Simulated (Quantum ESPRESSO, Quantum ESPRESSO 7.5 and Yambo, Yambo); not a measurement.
**A GW chain in Yambo: AlAs (F-43m)**

How does a plane-wave GW calculation on AlAs (F-43m) run from the first input to the gap?

Calculated with Quantum ESPRESSO 7.5 and Yambo 5.3.0; PBE and many-body steps on it, plane waves.

**What was measured.**

- Gap 3.018 eV: lowest direct gap at Gamma; earlier measurement quoted from literature, technique not stated; 300 K; bulk crystal (pure AlAs, literature value used as model input) (quoted in “Simultaneous Measurement of Mid-Infrared Refractive Indices in Thin-Film Heterostructures: Methodology and Results for GaAs/AlGaAs”, 2023, arxiv:2301.08293).

## 1. Starting point

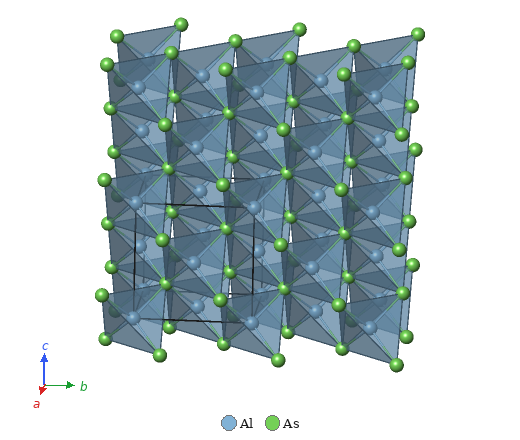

Start, viewed slightly off an axis; aluminium light blue, arsenic green. 1×2×2 cells are drawn. This picture shows the conventional cell, with its axes. Some periodic images of atoms are drawn too.

The cell and positions come from the Crystallography Open Database and are kept as given unless a step says otherwise.

## 2. Ground state

This step: Quantum ESPRESSO 7.5; DFT, PBE, plane waves, norm-conserving pseudopotentials.

The ground-state density comes first.

File pw.in:

```
&control
  calculation = 'scf'
  prefix = 'x'
  outdir = 'o'
  pseudo_dir = 'pseudo'
/
&system
  ibrav = 0
  nat = 2
  ntyp = 2
  ecutwfc = 100.0
  nbnd = 18
  force_symmorphic = .true.
/
&electrons
  conv_thr = 1e-10
  electron_maxstep = 80
  mixing_beta = 0.5
/
ATOMIC_SPECIES
  Al 26.982 Al.upf
  As 74.922 As.upf
CELL_PARAMETERS angstrom
  0.0000000000 2.8304000000 2.8304000000
  2.8304000000 0.0000000000 2.8304000000
  2.8304000000 2.8304000000 -0.0000000000
ATOMIC_POSITIONS crystal
  Al 0.0000000000 0.0000000000 0.0000000000
  As 0.2500000000 0.2500000000 0.2500000000
K_POINTS automatic
  6 6 6 0 0 0
```

The run is started by

```
$ OMP_NUM_THREADS=1 mpirun -n 4 pw.x -nk 4 -in pw.in > pw.out
```

What it wrote:

```text
Program PWSCF v.7.5 starts

     This program is part of the open-source Quantum ESPRESSO suite
     for quantum simulation of materials; please cite
         "P. Giannozzi et al., J. Phys.:Condens. Matter 21 395502 (2009);
         "P. Giannozzi et al., J. Phys.:Condens. Matter 29 465901 (2017);
         "P. Giannozzi et al., J. Chem. Phys. 152 154105 (2020);
     in publications or presentations arising from this work. More details at
     Message from routine setup:
     using ibrav=0 with symmetry is DISCOURAGED, use correct ibrav instead

     G-vector sticks info

     bravais-lattice index     =            0
     lattice parameter (alat)  =       7.5642  a.u.
     unit-cell volume          =     306.0343 (a.u.)^3
     number of atoms/cell      =            2
     number of atomic types    =            2
     number of electrons       =        26.00
     number of Kohn-Sham states=           18
     kinetic-energy cutoff     =     100.0000  Ry
     charge density cutoff     =     400.0000  Ry
     scf convergence threshold =      1.0E-10
     mixing beta               =       0.5000
     number of iterations used =            8  plain     mixing
     Exchange-correlation= PBE
                           (   1   4   3   4   0   0   0)

     celldm(1)=   7.564177  celldm(2)=   0.000000  celldm(3)=   0.000000
     celldm(4)=   0.000000  celldm(5)=   0.000000  celldm(6)=   0.000000

     crystal axes: (cart. coord. in units of alat)
               a(1) = (   0.000000   0.707107   0.707107 )
               a(2) = (   0.707107   0.000000   0.707107 )
               a(3) = (   0.707107   0.707107  -0.000000 )

     reciprocal axes: (cart. coord. in units 2 pi/alat)
               b(1) = ( -0.707107  0.707107  0.707107 )
               b(2) = (  0.707107 -0.707107  0.707107 )
               b(3) = (  0.707107  0.707107 -0.707107 )
     Pseudo is Norm-conserving + core correction, Zval =  3.0
     Generated using ONCVPSP code by D. R. Hamann
     Using radial grid of 1876 points,  6 beta functions with:
     Pseudo is Norm-conserving + core correction, Zval = 23.0
     Generated using ONCVPSP code by D. R. Hamann
     Using radial grid of 1358 points,  6 beta functions with:
     Al                3.00    26.98200     Al( 1.00)
     As               23.00    74.92200     As( 1.00)

     24 Sym. Ops. (no inversion) found

   Cartesian axes

     site n.     atom                  positions (alat units)
         1        Al     tau(   1) = (   0.0000000   0.0000000   0.0000000  )
         2        As     tau(   2) = (   0.3535534   0.3535534   0.3535534  )

     number of k points=    16
                       cart. coord. in units 2pi/alat
        k(    1) = (   0.0000000   0.0000000   0.0000000), wk =   0.0092593
        k(    2) = (   0.1178511   0.1178511  -0.1178511), wk =   0.0740741
        k(    3) = (   0.2357023   0.2357023  -0.2357023), wk =   0.0740741
        k(    4) = (  -0.3535534  -0.3535534   0.3535534), wk =   0.0370370
        k(    5) = (   0.2357023   0.0000000  -0.0000000), wk =   0.0555556
        k(    6) = (   0.3535534   0.1178511  -0.1178511), wk =   0.2222222
        k(    7) = (  -0.2357023  -0.4714045   0.4714045), wk =   0.2222222
        k(    8) = (  -0.1178511  -0.3535534   0.3535534), wk =   0.2222222
        k(    9) = (   0.0000000  -0.2357023   0.2357023), wk =   0.1111111
        k(   10) = (   0.4714045   0.0000000  -0.0000000), wk =   0.0555556
     [... 4 further rows ...]
        k(   15) = (  -0.1178511  -0.3535534   0.5892557), wk =   0.2222222
        k(   16) = (  -0.7071068   0.2357023   0.0000000), wk =   0.1111111

     Dense  grid:    41151 G-vectors     FFT dimensions: (  50,  50,  50)

     Initial potential from superposition of free atoms

     starting charge      25.9973, renormalised to      26.0000
     Starting wfcs are   17 randomized atomic wfcs +    1 random wfcs

     per-process dynamical memory:    35.6 Mb

     Self-consistent Calculation

     iteration #  1     ecut=   100.00 Ry     beta= 0.50

     Threshold (ethr) on eigenvalues was too large:
     Diagonalizing with lowered threshold

     total energy              =    -615.20921672 Ry
     estimated scf accuracy    <       0.06450245 Ry

     iteration #  2     ecut=   100.00 Ry     beta= 0.50

     total energy              =    -615.21501088 Ry
     estimated scf accuracy    <       0.00705633 Ry

     iteration #  3     ecut=   100.00 Ry     beta= 0.50

     total energy              =    -615.21522715 Ry
     estimated scf accuracy    <       0.00092289 Ry

     iteration #  4     ecut=   100.00 Ry     beta= 0.50

     total energy              =    -615.21526711 Ry
     estimated scf accuracy    <       0.00002704 Ry

     iteration #  5     ecut=   100.00 Ry     beta= 0.50

     total energy              =    -615.21527209 Ry
     estimated scf accuracy    <       0.00000430 Ry

     iteration #  6     ecut=   100.00 Ry     beta= 0.50

     total energy              =    -615.21527314 Ry
     estimated scf accuracy    <       0.00000011 Ry

     iteration #  7     ecut=   100.00 Ry     beta= 0.50

     total energy              =    -615.21527315 Ry
     estimated scf accuracy    <       0.00000004 Ry

     iteration #  8     ecut=   100.00 Ry     beta= 0.50

     total energy              =    -615.21527316 Ry
     estimated scf accuracy    <          4.5E-09 Ry

     iteration #  9     ecut=   100.00 Ry     beta= 0.50

     End of self-consistent calculation

          k = 0.0000 0.0000 0.0000 (  5065 PWs)   bands (ev):

  -176.9880-120.3708-120.3708-120.3708 -27.3877 -27.3877 -27.3877 -27.3771
   -27.3771  -4.8705   6.9991   6.9991   6.9991   9.0493  11.2909  11.2909
    11.2909  16.0431

          k = 0.1179 0.1179-0.1179 (  5125 PWs)   bands (ev):

  -176.9880-120.3708-120.3708-120.3708 -27.3876 -27.3874 -27.3874 -27.3771
   -27.3771  -4.6027   4.9035   6.7361   6.7361   9.8228  11.7273  11.7273
    12.1970  15.2544

          k = 0.2357 0.2357-0.2357 (  5159 PWs)   bands (ev):

  -176.9880-120.3708-120.3708-120.3708 -27.3874 -27.3870 -27.3870 -27.3770
   -27.3770  -3.9251   2.5094   6.3357   6.3357   9.3686  11.8658  11.8658
    14.5041  16.0682

          k =-0.3536-0.3536 0.3536 (  5168 PWs)   bands (ev):

     [... further k-points ...]

     highest occupied, lowest unoccupied level (ev):     6.9991    8.4373

!    total energy              =    -615.21527316 Ry
     estimated scf accuracy    <          9.7E-12 Ry

     The total energy is the sum of the following terms:
     one-electron contribution =    -601.97546750 Ry
     hartree contribution      =     285.19499541 Ry
     xc contribution           =     -57.50408890 Ry
     ewald contribution        =    -240.93071217 Ry

     convergence has been achieved in   9 iterations

     XML data file, charge density, pseudopotentials, collected wavefunctions

=------------------------------------------------------------------------------=
   JOB DONE.
=------------------------------------------------------------------------------=
```

Run time: 6.8 s. Hardware: 4 MPI ranks of Arm Neoverse V2, shared host; peak memory 0.29 GiB; 27 s of CPU time.

Numbers from this step:

```
total energy               : -8370.4302 eV
gap                        : 1.438 eV
k of the valence top       : 0, 0, 0
k of the conduction bottom : 0, -0.5, -0.5
least direct gap           : 2.050 eV
```

The gap is indirect, with the least direct gap 0.61 eV higher.

## 3. Bands along the symmetry lines

The cheap functional maps the bands first; the places of the edges decide which points the dearer methods must see.

File pw.in:

```
&control
  calculation = 'bands'
  prefix = 'x'
  outdir = 'o'
  pseudo_dir = 'pseudo'
/
&system
  ibrav = 0
  nat = 2
  ntyp = 2
  ecutwfc = 100.0
  nbnd = 19
  force_symmorphic = .true.
/
&electrons
  conv_thr = 1e-9
  electron_maxstep = 80
  diago_full_acc = .true.
  diago_thr_init = 5e-6
/
ATOMIC_SPECIES
  Al 26.982 Al.upf
  As 74.922 As.upf
CELL_PARAMETERS angstrom
  0.0000000000 2.8304000000 2.8304000000
  2.8304000000 0.0000000000 2.8304000000
  2.8304000000 2.8304000000 -0.0000000000
ATOMIC_POSITIONS crystal
  Al 0.0000000000 0.0000000000 0.0000000000
  As 0.2500000000 0.2500000000 0.2500000000
K_POINTS crystal
  50
  0.00000000 0.00000000 0.00000000 1
  -0.06250000 -0.06250000 0.00000000 1
  -0.12500000 -0.12500000 0.00000000 1
  -0.18750000 -0.18750000 0.00000000 1
  -0.25000000 -0.25000000 0.00000000 1
  -0.31250000 -0.31250000 0.00000000 1
  -0.37500000 -0.37500000 0.00000000 1
  -0.43750000 -0.43750000 0.00000000 1
  -0.50000000 -0.50000000 0.00000000 1
  -0.48437500 -0.48437500 0.03125000 1
  -0.46875000 -0.46875000 0.06250000 1
  -0.45312500 -0.45312500 0.09375000 1
  -0.43750000 -0.43750000 0.12500000 1
  -0.42187500 -0.42187500 0.15625000 1
  -0.40625000 -0.40625000 0.18750000 1
  -0.39062500 -0.39062500 0.21875000 1
  -0.37500000 -0.37500000 0.25000000 1
  -0.37500000 0.00000000 0.37500000 1
  -0.32812500 0.00000000 0.32812500 1
  -0.28125000 0.00000000 0.28125000 1
  -0.23437500 0.00000000 0.23437500 1
  -0.18750000 0.00000000 0.18750000 1
  -0.14062500 0.00000000 0.14062500 1
  -0.09375000 0.00000000 0.09375000 1
  -0.04687500 0.00000000 0.04687500 1
  0.00000000 0.00000000 0.00000000 1
  0.00000000 0.00000000 0.06250000 1
  0.00000000 0.00000000 0.12500000 1
  0.00000000 0.00000000 0.18750000 1
  0.00000000 0.00000000 0.25000000 1
  0.00000000 0.00000000 0.31250000 1
  0.00000000 0.00000000 0.37500000 1
  0.00000000 0.00000000 0.43750000 1
  -0.00000000 -0.00000000 0.50000000 1
  -0.06250000 -0.03125000 0.46875000 1
  -0.12500000 -0.06250000 0.43750000 1
  -0.18750000 -0.09375000 0.40625000 1
  -0.25000000 -0.12500000 0.37500000 1
  -0.31250000 -0.15625000 0.34375000 1
  -0.37500000 -0.18750000 0.31250000 1
  -0.43750000 -0.21875000 0.28125000 1
  -0.50000000 -0.25000000 0.25000000 1
  -0.50000000 -0.28125000 0.21875000 1
  -0.50000000 -0.31250000 0.18750000 1
  -0.50000000 -0.34375000 0.15625000 1
  -0.50000000 -0.37500000 0.12500000 1
  -0.50000000 -0.40625000 0.09375000 1
  -0.50000000 -0.43750000 0.06250000 1
  -0.50000000 -0.46875000 0.03125000 1
  -0.50000000 -0.50000000 0.00000000 1
```

What it wrote:

```text
[banner, memory and clock lines left out]
Program PWSCF v.7.5 starts

     Atomic positions and unit cell read from directory:
     o/x.save/

     Message from routine setup:
     using ibrav=0 with symmetry is DISCOURAGED, use correct ibrav instead

     G-vector sticks info

     bravais-lattice index     =            0
     lattice parameter (alat)  =       7.5642  a.u.
     unit-cell volume          =     306.0343 (a.u.)^3
     number of atoms/cell      =            2
     number of atomic types    =            2
     number of electrons       =        26.00
     number of Kohn-Sham states=           19
     kinetic-energy cutoff     =     100.0000  Ry
     charge density cutoff     =     400.0000  Ry
     Exchange-correlation= PBE
                           (   1   4   3   4   0   0   0)

     celldm(1)=   7.564177  celldm(2)=   0.000000  celldm(3)=   0.000000
     celldm(4)=   0.000000  celldm(5)=   0.000000  celldm(6)=   0.000000

     crystal axes: (cart. coord. in units of alat)
               a(1) = (   0.000000   0.707107   0.707107 )
               a(2) = (   0.707107   0.000000   0.707107 )
               a(3) = (   0.707107   0.707107  -0.000000 )

     reciprocal axes: (cart. coord. in units 2 pi/alat)
               b(1) = ( -0.707107  0.707107  0.707107 )
               b(2) = (  0.707107 -0.707107  0.707107 )
               b(3) = (  0.707107  0.707107 -0.707107 )
     Pseudo is Norm-conserving + core correction, Zval =  3.0
     Generated using ONCVPSP code by D. R. Hamann
     Using radial grid of 1876 points,  6 beta functions with:
     Pseudo is Norm-conserving + core correction, Zval = 23.0
     Generated using ONCVPSP code by D. R. Hamann
     Using radial grid of 1358 points,  6 beta functions with:
     Al                3.00    26.98200     Al( 1.00)
     As               23.00    74.92200     As( 1.00)

     24 Sym. Ops. (no inversion) found

   Cartesian axes

     site n.     atom                  positions (alat units)
         1        Al     tau(   1) = (   0.0000000   0.0000000   0.0000000  )
         2        As     tau(   2) = (   0.3535534   0.3535534   0.3535534  )

     number of k points=    50
                       cart. coord. in units 2pi/alat
        k(    1) = (   0.0000000   0.0000000   0.0000000), wk =   0.0400000
        k(    2) = (   0.0000000   0.0000000  -0.0883883), wk =   0.0400000
        k(    3) = (   0.0000000   0.0000000  -0.1767767), wk =   0.0400000
[...]
[... 38 further rows ...]
        k(   49) = (   0.0441942  -0.0000000  -0.7071068), wk =   0.0400000
        k(   50) = (   0.0000000   0.0000000  -0.7071068), wk =   0.0400000

     Dense  grid:    41151 G-vectors     FFT dimensions: (  50,  50,  50)

     The potential is recalculated from file :
     o/x.save/charge-density

     Starting wfcs are   17 randomized atomic wfcs +    2 random wfcs

     Band Structure Calculation

     End of band structure calculation

          k = 0.0000 0.0000 0.0000 (  5065 PWs)   bands (ev):

  -176.9881-120.3709-120.3709-120.3709 -27.3877 -27.3877 -27.3877 -27.3771
   -27.3771  -4.8705   6.9991   6.9991   6.9991   9.0493  11.2909  11.2909
    11.2909  16.0428  16.0432

          k = 0.0000 0.0000-0.0884 (  5101 PWs)   bands (ev):

  -176.9881-120.3709-120.3709-120.3709 -27.3877 -27.3877 -27.3877 -27.3772
   -27.3771  -4.8189   6.5121   6.8545   6.8545   9.5625  11.1013  11.5139
    11.5139  15.4182  16.1124

          k = 0.0000 0.0000-0.1768 (  5109 PWs)   bands (ev):

  -176.9881-120.3709-120.3709-120.3709 -27.3878 -27.3874 -27.3874 -27.3772
   -27.3770  -4.6665   5.6198   6.5003   6.5003  10.4623  10.6504  12.1006
    12.1006  14.3969  16.3194

          k =-0.0000 0.0000-0.2652 (  5141 PWs)   bands (ev):

[...]
k = 0.0000 0.0000-0.3536 (  5105 PWs)   bands (ev):

[...]
k = 0.0000-0.0000-0.4419 (  5157 PWs)   bands (ev):

[...]
k =-0.0000 0.0000-0.5303 (  5173 PWs)   bands (ev):

[...]
k = 0.0000-0.0000-0.6187 (  5169 PWs)   bands (ev):

[...]
k = 0.5303-0.0000-0.5303 (  5174 PWs)   bands (ev):

[...]
k = 0.0000 0.0000 0.0000 (  5065 PWs)   bands (ev):

[...]
k = 0.1326 0.0000-0.7071 (  5176 PWs)   bands (ev):

[...]
k = 0.0884-0.0000-0.7071 (  5176 PWs)   bands (ev):

[...]
k = 0.0442-0.0000-0.7071 (  5158 PWs)   bands (ev):

  -176.9881-120.3709-120.3709-120.3709 -27.3885 -27.3858 -27.3858 -27.3777
   -27.3763  -2.9038   1.5835   4.7832   4.7937   8.5135   9.3785  17.1099
    17.2964  18.4225  19.5631

          k = 0.0000 0.0000-0.7071 (  5138 PWs)   bands (ev):

  -176.9881-120.3709-120.3709-120.3709 -27.3885 -27.3858 -27.3858 -27.3777
   -27.3762  -2.9050   1.5733   4.8259   4.8259   8.4373   9.2999  17.3240
    17.3240  18.7653  19.6598

     XML data file, pseudopotentials, collected wavefunctions
```

It took 5.7 s on 4 MPI ranks; peak memory 0.25 GiB; 22 s of CPU time.

This step gave:

| Item | Value |
| --- | --- |
| gap | 1.438 eV |
| k of the valence top | 0, 0, 0 |
| k of the conduction bottom | -0.5, -0.5, 0 |
| least direct gap | 2.050 eV |

The gap is 1.438 eV, as in the run before at this level.

The electronic bands at the labelled points (eV, zero at the top of the highest filled band):

```
    point  band 10  band 11  band 12  band 13  band 14  band 15  band 16  band 17
        Γ   -11.87     0.00     0.00     0.00     2.05     4.29     4.29     4.29
        X    -9.90    -5.43    -2.17    -2.17     1.44     2.30    10.32    10.32
        U    -9.93    -5.17    -3.41    -1.80     2.24     4.98     8.18     8.33
jump to K    -9.93    -5.17    -3.41    -1.80     2.24     4.98     8.18     8.33
        Γ   -11.87     0.00     0.00     0.00     2.05     4.29     4.29     4.29
        L   -10.45    -5.57    -0.82    -0.82     2.14     4.69     4.69     7.76
        W    -9.87    -5.08    -3.18    -2.82     4.33     5.65     5.71     6.07
        X    -9.90    -5.43    -2.17    -2.17     1.44     2.30    10.32    10.32
```

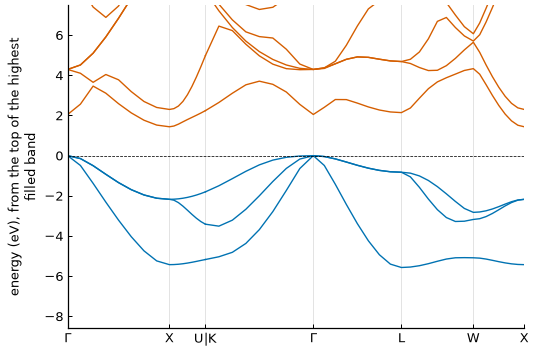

Electronic bands along the path; lines of filled and empty bands in two colours.

[end of part 1 of 3]

[Paths, hosts, dates, memory and timing lines, banners, echoed tables and standing remarks are left out of the program output.]

[Logs are printed without paths, hosts, clocks, repeated set-up lines and the standing remarks that a program may print on its own settings, such as how far it seeks lower states.]

[Runs of the session that timed out or met a known fault of the program may be left out.]

[Hosts, paths, dates, database ids (printed as entryN), source tags and the programs' standing remarks are cut or masked in the printed files.]
